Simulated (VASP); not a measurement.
## Shielding tensors and field gradients of CaBr2

What are the shielding tensors of CaBr2? The cell is of the rutile type, one of the forms listed for this formula. The start is a computed cell from the Materials Project.

Method: LDA; plane waves and PAW (Br, Ca_sv), in the first sound run; inputs show where later runs differ, in VASP 6.6.1.

## Step 1: Starting point

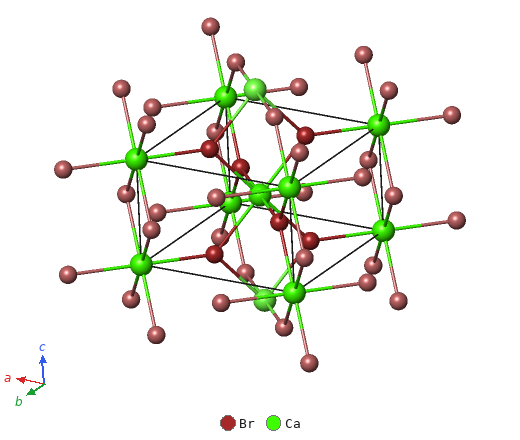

The starting structure, seen from a free direction (bromine red, calcium green). Some periodic images of atoms are drawn too.

As a file:

```cif
data_structure
_symmetry_space_group_name_H-M 'P4_2/mnm'
_symmetry_Int_Tables_number 136
_cell_length_a 6.8081
_cell_length_b 6.8081
_cell_length_c 4.3799
_cell_angle_alpha 90.000
_cell_angle_beta 90.000
_cell_angle_gamma 90.000
_cell_volume 203.01
loop_
_atom_site_label
_atom_site_type_symbol
_atom_site_symmetry_multiplicity
_atom_site_Wyckoff_symbol
_atom_site_fract_x
_atom_site_fract_y
_atom_site_fract_z
_atom_site_occupancy
Br1 Br 4 f 0.19772 0.80228 0.50000 1
Ca1 Ca 2 a 0.50000 0.50000 0.50000 1
```

## Step 2: Ground state

A ground-state run shows first whether the cell has a gap, which the response steps need; its size sets how fine their mesh has to be.

Input file INCAR:

```
SYSTEM = CaBr2
PREC = Accurate
ENCUT = 400
EDIFF = 1E-07
NELM = 100
ISMEAR = 0
SIGMA = 0.01
LREAL = .FALSE.
ALGO = Normal
GGA = CA
NBANDS = 30
LORBIT = 11
LWAVE = .FALSE.
LCHARG = .FALSE.
KPAR = 4
```

Input file POSCAR:

```
CaBr2
1.0
    6.8081247400      0.0000000000      0.0000000000
    0.0000000000      6.8081247400      0.0000000000
    0.0000000000      0.0000000000      4.3798669300
Br Ca
4 2
Direct
    0.1977190200      0.8022809800      0.5000000000
    0.3022809800      0.3022809800      0.0000000000
    0.6977190200      0.6977190200      0.0000000000
    0.8022809800      0.1977190200      0.5000000000
    0.5000000000      0.5000000000      0.5000000000
    0.0000000000      0.0000000000      0.0000000000
```

Input file KPOINTS:

```
Automatic mesh
0
Gamma
3 3 4
0 0 0
```

The projector-augmented-wave data sets are Br and Ca_sv (PBE family, release 64).

Run with:

```console
$ mpirun -np 4 vasp_std
```

The runs that follow: shielding tensors. Settings of the main run: PAW datasets (Br, Ca_sv), PAW release LDA 64, 4×4×6 k-mesh, ENCUT 380 eV, ISMEAR 0, SIGMA 0.01 eV.

Before running: what should come out for the Br, isotropic shielding; and Ca, isotropic shielding?

At LDA the isotropic shieldings are Br 2141.8 ppm; Ca 966.3 ppm. The widest tensor is that of Br1, with a span (largest less smallest principal value) of 435 ppm. The largest field gradient is Vzz = -118 V/Å² at Br1.

* Br, isotropic shielding: 2141.8 ppm
* Ca, isotropic shielding: 966.3 ppm

Shifts were not obtained, since a shift is the shielding of a reference compound, computed alike, less these values. The G = 0 term is the part set by the sample's shape, taken here for a sphere. Spin-orbit effects on the shifts of and near heavy atoms are left out. Semilocal functionals put the empty Ca 3d states too low, a known bias of shieldings near Ca. No finer mesh was run. The cell is of the rutile type, one of the forms listed for this formula. The atoms weren't relaxed and carry forces of up to 0.075 eV/Å at LDA in the first shielding run, so the numbers belong to the given coordinates, and a relaxation would change them.

Wall times of the underlying runs (VASP, LDA, CaBr2, 6 atoms), all on 4 MPI ranks of AMD EPYC 7R43 (Zen 3), shared host:

| run | k-mesh | cutoff | wall time |
| --- | --- | --- | --- |
| SCF | 3×3×4 | 400 eV | 23 s |
| NMR shieldings and field gradients | 4×4×6 | 380 eV | 15 min |

[Lines on the potential files, build, host, timing and source positions are cut from VASP's logs without a mark.]

[Logs are printed without paths, hosts, clocks, repeated set-up lines and the standing remarks that a program may print on its own settings, such as how far it seeks lower states.]

[Hosts, paths, dates, database ids (printed as entryN), source tags and the programs' standing remarks are cut or masked in the printed files.]
